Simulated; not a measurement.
# MnO: constrained or rigid moments?

Manganosite (MnO), cubic, space group Fm3̄m (No. 225), a = 4.446 Å. Both sets of couplings belong to the same antiferromagnetic state, calculated with the PBE+U functional (a plane-wave cutoff of 420 eV and 10 × 10 × 5 k-points for the magnetic cell of 4 atoms), with U = 3.2 eV on Mn d. One comes from small turns of the moments, whose directions were held while everything else could respond; the other from the magnetic force theorem: the moments turn rigidly by small angles and nothing else responds. Energies follow E = −Σ J(ij) e(i)·e(j) with each pair counted twice, so J > 0 favours parallel moments.

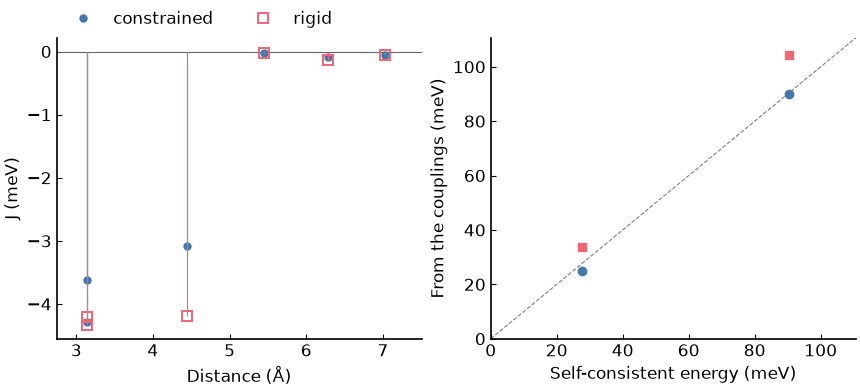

At 3.14 Å, where coupling is strongest, J is −3.95 meV with constrained and −4.27 meV with rigid moments (means over the pairs at this distance, which aren't all alike). The second plot sets the energies of two other collinear orders, as the couplings predict them, against self-consistent runs (all per magnetic atom and from this state). The constrained set is off by 2.81 meV at most, the rigid one by 14.1 meV, and the constrained set is closer for every order. Rigid moments are the cheaper approximation; they can miss the size of a coupling and at times its sign. The measured Néel temperature is about 118 K (arXiv:1410.6377).

Run times and hardware (PBE+U, spin-polarised, MnO, cutoff 420 eV), all on 2 threads of Arm Neoverse V2, shared host:

| run | atoms | k-mesh | runs | wall time |
| --- | --- | --- | --- | --- |
| SCF | 2 | 10×10×10 | 1 | 1.3 s |
| SCF | 4 | 10×5×10 | 1 | 2.4 s |
| SCF, exchange couplings and bands, from a saved state | 4 | 10×10×5 | 2 | 43 s to 24 min each |

Each time is that of one step. Some steps read the files of earlier runs, which need not all be listed here.
